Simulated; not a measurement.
# Run report: TiO, single-point calculation

- system: TiO (P6₃/mmc, 4 atoms in the cell)
- method: DFT PBEsol, scalar-relativistic, plane waves, PAW, spin-polarised

The structure derives from a Materials Project entry. Figures and captions count atoms from 1; the log counts them from 0 in places.

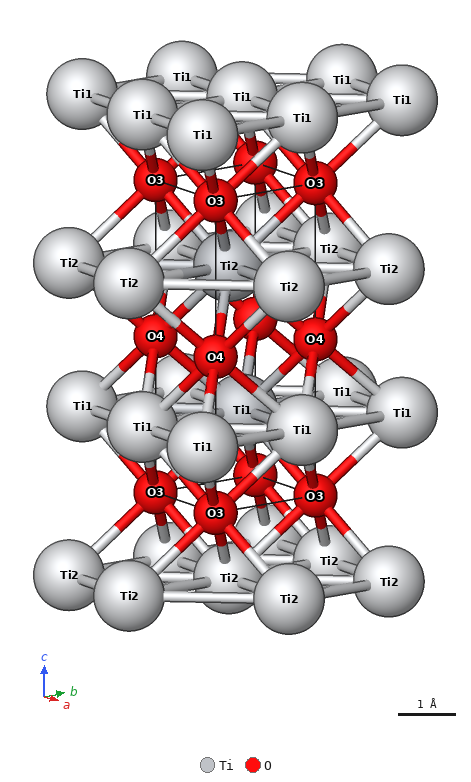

**Figure 1.** The structure (ball-and-stick view of the cell of the calculation, seen slightly off an axis; neighbours outside the cell are drawn fainter; atoms are numbered from 1 in the order of the input). An atom can appear more than once, as a periodic image.

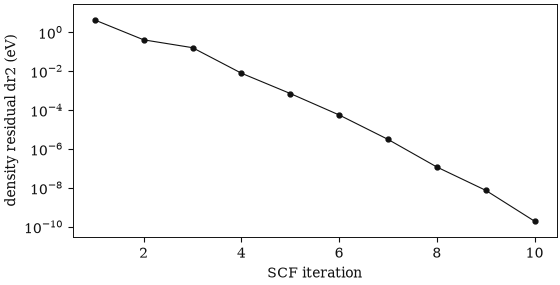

**Figure 2.** Convergence of the self-consistent field: density residual dr2 against the SCF iteration. The residual falls at every step.

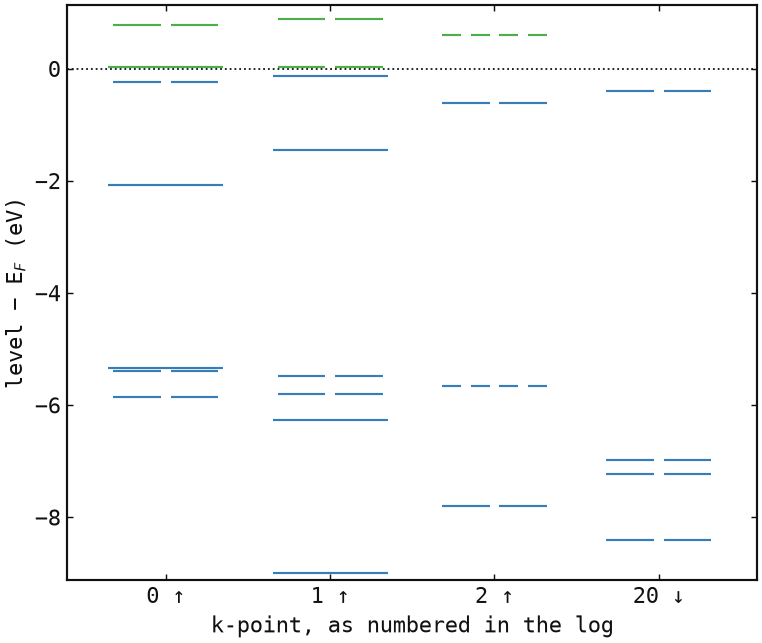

**Figure 3.** Kohn–Sham levels near the Fermi level (dotted) at the few k-points that the log prints; levels within 0.02 eV of each other stand side by side. The system is metallic on the full mesh.

The input and output of the run follow.

## The input
```yaml
crystal:
  lattice:
    - [2.8516080131, 0.0, 0.0]
    - [-1.4258040066, 2.469564981, 0.0]
    - [0.0, 0.0, 5.567503]
  atoms:
    - { symbol: Ti, position: [0.33333333, 0.66666667, 0.25], spin: 1.0 }
    - { symbol: Ti, position: [0.66666667, 0.33333333, 0.75], spin: 1.0 }
    - { symbol: O, position: [0.0, 0.0, 0.0] }
    - { symbol: O, position: [0.0, 0.0, 0.5] }
basis:
  ecutwfc: 420
kpoints:
  mp_grid: { grid: [6, 6, 4] }
hamiltonian:
  xc: pbesol
scf:
  occupations: { method: gaussian, width: 0.1 }
output:
  forces: true
  stress: true
  eigenvalues: true
  populations: true
magnetization:
  spin_polarized: true
```

Launch command:
```bash
dft run input.yaml --threads 1 --pin off --max-ram 2560MiB --backend cpu --events-out ev --progress --plain --runs-dir out
```

## What the program printed
```
Engine: dft, x86_64-unknown-linux-gnu
Pseudopotentials: kind: paw
Pseudopotential: Ti, paw, valence charge 12, recommended cutoff 420 eV (normal), Ti.paw
Pseudopotential: O, paw, valence charge 6, recommended cutoff 420 eV (normal), O.paw
Functional definition: PBEsol
  exchange = pbesol_x
  correlation = pbesol_c
Crystal: 4 atoms, lattice volume = 39.208 Å³
Basis set: ecut = 420 eV, 799 PW (Γ), exchange–correlation on 40×40×80 points (8 copies of the dense FFT grid, shifted against one another)
Bands: 23, of which v1, the nominal top of the filled ones, is band 18 counted from 1 (17 counted from 0)
Symmetry: 24 space group operations
Space group: P63/mmc (ITA 194), of the structure as read, at distance tolerance 3.4e-5 Å
Magnetic group: BNS 194.263 (UNI 1493), of the structure as read, at distance tolerance 3.4e-5 Å
k-points: 21 of 144
Non-local potential: Ti, projectors of the file, l = 0: 3, l = 1: 2, l = 2: 3, l = 3: 1
Non-local potential: O, projectors of the file, l = 0: 2, l = 1: 2, l = 2: 1
PAW form: soft (Blöchl's): semilocal exchange-correlation on the pseudo side does not see the compensation charge
PAW frozen core: Ti, regenerated for the run's functional, and the local potential with it (the file was generated under x = pbe(κ = 0.804, μ = 0.2195149727645171), c = pbe(β = 0.06672455060314922))
PAW frozen core: O, regenerated for the run's functional, and the local potential with it (the file was generated under x = pbe(κ = 0.804, μ = 0.2195149727645171), c = pbe(β = 0.06672455060314922))
PAW one-centre angular grid: Ti, 590 points (default); XC on 64 Gauss nodes
PAW one-centre angular grid: O, 110 points (default); XC on 64 Gauss nodes
Initial density: superposition of atomic densities (chi_scale 0.1, normalization cell, long waves kept (reshape's long-wave potential 0.00 eV rms))
Starting moments: Σ|m| = 2 μB on 2 of 4 sites
Initial wavefunctions: pseudopotential atomic-orbital guess
Functional: x = pbesol(κ = 0.804, μ = 0.12345679012345678), c = pbesol(β = 0.046)
SCF iter   1: F=—  HF=-6073.539194 eV  |F-HF|=—  |Δ(HF+E_count)|=         —  Δρ=8.42e-2 (↑5.99e-2 ↓8.42e-2)  dr2=4.25e0  dr2_m=8.24e-1  M=0.049 μB ∫|m|=0.270 μB  β_m=0.30  ethr=3.10e-3  ⟨swp⟩=4.7  Hψ=3603  notcnv=0
Mixer restart at iter 1: flushing history
preconditioner: auto → none  [insulator: Δε(μ)=0.141 eV  Ē_g=10.136 eV  σ=0.100 eV  W_gap=0.64  n_scr=10 (ndim 8)  ℏωp=26.5 eV  f_vac=0.000  D(μ)=0.66/eV (n_scr^D=2)  ε∞_Penn≈7.8]
SCF iter   2: F=—  HF=-6074.695553 eV  |F-HF|=—  |Δ(HF+E_count)|=    1.16e0  Δρ=4.41e-2 (↑4.41e-2 ↓3.61e-2)  dr2=4.05e-1  dr2_m=4.42e-1  M=0.041 μB ∫|m|=0.171 μB  β_m=0.31  ethr=3.10e-3  ⟨swp⟩=2.5  Hψ=1930  notcnv=0  defer=34
preconditioner: auto → Kerker (q_TF=auto, 2.690 Å⁻¹)  [metal: Δε(μ)=0.061 eV  Ē_g=10.689 eV  σ=0.100 eV  W_gap=0.33  n_scr=10 (ndim 8)  ℏωp=26.5 eV  f_vac=0.000  D(μ)=0.76/eV (n_scr^D=2)]
spin=Collinear: Kerker preconditioning applied to the charge; magnetization (m = ρ↑ − ρ↓) channel mixes plain (no charge-response kernel on spin).
SCF iter   3: F=—  HF=-6074.584314 eV  |F-HF|=—  |Δ(HF+E_count)|=   1.11e-1  Δρ=2.92e-2 (↑2.92e-2 ↓2.68e-2)  dr2=1.60e-1  dr2_m=2.21e-1  M=0.037 μB ∫|m|=0.140 μB  β_m=0.62  ethr=1.13e-3  ⟨swp⟩=2.0  Hψ=1468  notcnv=0  defer=36
SCF iter   4: F=—  HF=-6074.644019 eV  |F-HF|=—  |Δ(HF+E_count)|=   5.97e-2  Δρ=3.43e-3 (↑2.12e-3 ↓3.43e-3)  dr2=7.80e-3  dr2_m=6.69e-4  M=-0.000 μB ∫|m|=0.020 μB  β_m=0.81  ethr=4.45e-4  ⟨swp⟩=2.1  Hψ=1467  notcnv=0  defer=36
SCF iter   5: F=—  HF=-6074.644420 eV  |F-HF|=—  |Δ(HF+E_count)|=   4.01e-4  Δρ=9.03e-4 (↑8.23e-4 ↓9.03e-4)  dr2=7.04e-4  dr2_m=7.76e-5  M=-0.002 μB ∫|m|=0.004 μB  β_m=0.88  ethr=2.17e-5  ⟨swp⟩=2.1  Hψ=1881  notcnv=0  defer=36
SCF iter   6: F=—  HF=-6074.644540 eV  |F-HF|=—  |Δ(HF+E_count)|=   1.19e-4  Δρ=2.56e-4 (↑2.56e-4 ↓1.87e-4)  dr2=5.56e-5  dr2_m=3.36e-6  M=-0.001 μB ∫|m|=0.001 μB  β_m=0.89  ethr=1.96e-6  ⟨swp⟩=2.1  Hψ=1590  notcnv=0  defer=36
SCF iter   7: F=—  HF=-6074.644542 eV  |F-HF|=—  |Δ(HF+E_count)|=   1.95e-6  Δρ=5.23e-5 (↑4.55e-5 ↓5.23e-5)  dr2=3.08e-6  dr2_m=1.41e-7  M=-0.000 μB ∫|m|=0.000 μB  β_m=0.94  ethr=1.55e-7  ⟨swp⟩=2.1  Hψ=1388  notcnv=0  defer=36
SCF iter   8: F=—  HF=-6074.644542 eV  |F-HF|=—  |Δ(HF+E_count)|=   2.25e-7  Δρ=1.09e-5 (↑1.09e-5 ↓8.76e-6)  dr2=1.17e-7  dr2_m=8.87e-9  M=-0.000 μB ∫|m|=0.000 μB  β_m=0.97  ethr=8.55e-9  ⟨swp⟩=2.7  Hψ=1555  notcnv=0  defer=36
SCF iter   9: F=—  HF=-6074.644542 eV  |F-HF|=—  |Δ(HF+E_count)|=   1.68e-8  Δρ=2.65e-6 (↑2.65e-6 ↓2.04e-6)  dr2=7.40e-9  dr2_m=2.15e-10  M=0.000 μB ∫|m|=0.000 μB  β_m=0.99  ethr=3.26e-10  ⟨swp⟩=2.3  Hψ=1389  notcnv=0  defer=36
SCF iter  10: F=-6074.644542 eV  HF=-6074.644542 eV  |F-HF|=1.04e-10  |Δ(HF+E_count)|=  5.07e-10  Δρ=4.36e-7 (↑4.36e-7 ↓3.38e-7)  dr2=1.91e-10  dr2_m=2.86e-12  M=0.000 μB ∫|m|=0.000 μB  ethr=2.06e-11  ⟨swp⟩=5.5  Hψ=3235  notcnv=0
SCF 1 converged in 10 iterations: F = -6074.644542 eV  dr2 = 1.91e-10
  greatest PAW one-centre occupation: 0.999 electrons in one spin orbital (limit 2), on the Ti atom at site 1 (counted from 0), in its partial waves of l = 0
the search or the solves at the SCF's close seem to have found levels that the self-consistency loop had missed (the run counts 1). By its estimate they hold under 1e-12 electrons; where the run keeps them, the occupations were computed again with them
WARN: the starting moments were not kept: the SCF closed with an absolute magnetisation of 2.5e-6 μB, where they sum to 2 μB in size (2 sites). That is at most 0.1 of that sum. Measured as dr2_m measures the in/out step, that magnetisation stands 9.2e-13 eV from none, at or under the dr2_threshold of 1.0e-7 eV: it is no larger than a step whose dr2_m would equal this threshold. The system may hold no moment; this SCF shows only that its start led to no more than that. To try another start: raise the starting moments (crystal.atoms[].spin, magnetization.per_species, magnetization.initial_magnetization, or on a non-collinear deck that types none of these the spinor_matrix: blocks that start its atoms; where the total moment is fixed, keep their sum and leave initial_magnetization as it is; typed ones take the place of any that the run laid by itself, positive ones on a crystal's lanthanoids without a Hubbard term where scf.initial_density.shell_occupations: [] is typed) or, if the notice of its spin-set hold's release reads "site moments contracting" or "site moments show no strong build", lengthen the hold (scf.mixing.spin_hold: { on: { confirm: 4 } }). Each may lead to a state that holds a moment. A second SCF, from the converged charge density, with the starting moments and any scf.initial_density.shell_occupations laid on it anew, would have followed, and was not run: the deck does not ask for one (magnetization.retry_lost_moments is false, the default). To let it run, set magnetization.retry_lost_moments: true and run the deck again, where that key's refused combinations let it; where memory then withholds it, that run's warning says so.
SCF converged after 10 iterations
Magnetization: 0.0000 μB (18.0000 up, 18.0000 down)
Absolute magnetization: 0.0000 μB (∫|ρ↑−ρ↓|, with the PAW one-centre terms)
Spin contamination: 0.0000 ħ² per cell (⟨S²⟩ above its minimum at these occupations)
Per-site moments (μB) at R_I (Å): [(1.9495848076778167e-7, 0.8893058206742499), (1.9495848070742367e-7, 0.8893058206742499), (1.4853649142093237e-7, 0.8893058206742499), (1.4853649148347254e-7, 0.8893058206742499)]
Free energy (F): -6074.644542 eV
Harris-Foulkes:  -6074.644542 eV  (|F-HF|=1.04e-10)
Internal energy: -6074.638802 eV  (E = F + TS)
E sigma→0 (E₀):  -6074.641672 eV
Entropy (-TS):   -0.005740 eV (-1.435 meV/atom)
Fermi energy:    16.824934 eV
--- Per-component energies (eV) ---
  E_band       = -204.731078
  E_kinetic    = 899.975014
  E_local      = -1812.595049  (includes V_loc(G=0)·N_el)
  E_nonlocal   = 115.577279
  E_hartree    = 719.423502
  E_xc         = -341.800503
  E_vxc        = -433.794353  (∫ρ·V_xc dr)
  E_paw        = -2350.157016  (= ΣΔE_a)
  E_vpaw       = -412.745859  (= ΣTr[D̂ρ^β])
  E_aug_tail   = 0.005028  (compensation charges beyond the density's cutoff)
  E_ewald      = -3305.416402
  E_core_change = 0.349344  (= ΣΔE_core)
  E_smearing   = -0.005740  (= −TS)
  E_closure    = 0.000000  (closes the sum)
  Σ components = -6074.644542   (vs F -6074.644542, Δ=0.00e0)
--- Forces (eV/Å), atoms counted from 1 ---
  atom   1  Ti    -0.00000000    -0.00000000     0.00000000
  atom   2  Ti     0.00000000     0.00000000     0.00000000
  atom   3  O      0.00000000     0.00000000    -0.00000000
  atom   4  O     -0.00000000     0.00000000     0.00000000
  max |Σ_I F_I| component: 9.25e-18 eV/Å
--- Stress (GPa, compression-positive) ---
       -9.145119      -0.000000       0.000000
       -0.000000      -9.145119       0.000000
        0.000000       0.000000     -11.632401
  P = ⅓ Tr σ = -9.9742 GPa (-99.742 kbar)
--- Band table (eV; the first three rows and the last of 42) ---
  k-point 0 ↑: bands = ["-40.7894", "-40.7449", "-17.6476", "-17.1621", "-16.7573", "-16.7573", "-16.7433", "-16.7433", "-5.0328", "-3.7272", "7.3735", "10.9647", "10.9647", "11.4372", "11.4372", "11.4883", "14.7445", "16.5919", "16.5919", "16.8544", "17.6082", "17.6082", "18.0125"]
  k-point 1 ↑: bands = ["-40.7829", "-40.7514", "-17.5796", "-17.2366", "-16.7553", "-16.7553", "-16.7453", "-16.7453", "-4.8540", "-3.9341", "7.8286", "10.5674", "11.0144", "11.0144", "11.3450", "11.3450", "15.3752", "16.7028", "16.8539", "16.8539", "17.7174", "17.7174", "18.4726"]
  k-point 2 ↑: bands = ["-40.7672", "-40.7672", "-17.4113", "-17.4113", "-16.7503", "-16.7503", "-16.7503", "-16.7503", "-4.4078", "-4.4078", "9.0309", "9.0309", "11.1588", "11.1588", "11.1588", "11.1588", "16.2074", "16.2074", "17.4329", "17.4329", "17.4329", "17.4329", "18.7635"]
  k-point 20 ↓: bands = ["-40.6392", "-40.6392", "-17.2983", "-17.2983", "-17.2854", "-17.2854", "-17.1108", "-17.1108", "-3.7174", "-3.7174", "8.4229", "8.4229", "9.5930", "9.5930", "9.8502", "9.8502", "16.4228", "16.4228", "18.3000", "18.3000", "18.6762", "18.6762", "18.8773"]
--- Löwdin populations: 4 sites ---
  site symbol       q [e]    m [muB]
     0     Ti     11.2417     0.0000
     1     Ti     11.2417     0.0000
     2      O      6.6617     0.0000
     3      O      6.6617     0.0000
  spilling = 0.005367 (of n_electrons = 36.000000)
```

## File populations.tsv
```
# site	symbol	l	j	q_up	q_dn
# orbitals = lowdin
# n_electrons = 36.000000
# spilling = 0.005367
0	Ti	0_3S	-	0.957197	0.957197
0	Ti	0_4S	-	0.239303	0.239303
0	Ti	1_3P	-	2.993601	2.993601
0	Ti	2_3D	-	1.430768	1.430768
1	Ti	0_3S	-	0.957197	0.957197
1	Ti	0_4S	-	0.239303	0.239303
1	Ti	1_3P	-	2.993601	2.993601
1	Ti	2_3D	-	1.430768	1.430768
2	O	0_2S	-	0.857047	0.857047
2	O	1_2P	-	2.473782	2.473782
3	O	0_2S	-	0.857047	0.857047
3	O	1_2P	-	2.473782	2.473782
```

## Results in brief

- outcome: converged
- space group (tolerance 0.01 Å): P6₃/mmc (194)
- electrons treated: 36
- free energy: −6074.6445 eV
- Fermi energy: 16.825 eV
- gap on the k-point mesh: none (metallic)
- net moment of the cell: 0.00 μB
- integrated absolute moment: 0.00 μB
- pressure: −9.97 GPa
- largest force (length of the vector): under 0.001 eV/Å
- hardware: 1 thread of Intel Xeon @ 2.50GHz (Skylake/Cascade Lake), 189 GiB of memory available, shared host
- wall time: 7.1 s
- peak memory: 0.37 GiB

## Remarks

The program warns: some starting moments were not kept. The cell is under a tension of 10.0 GPa at this level, so it is not at its equilibrium volume.
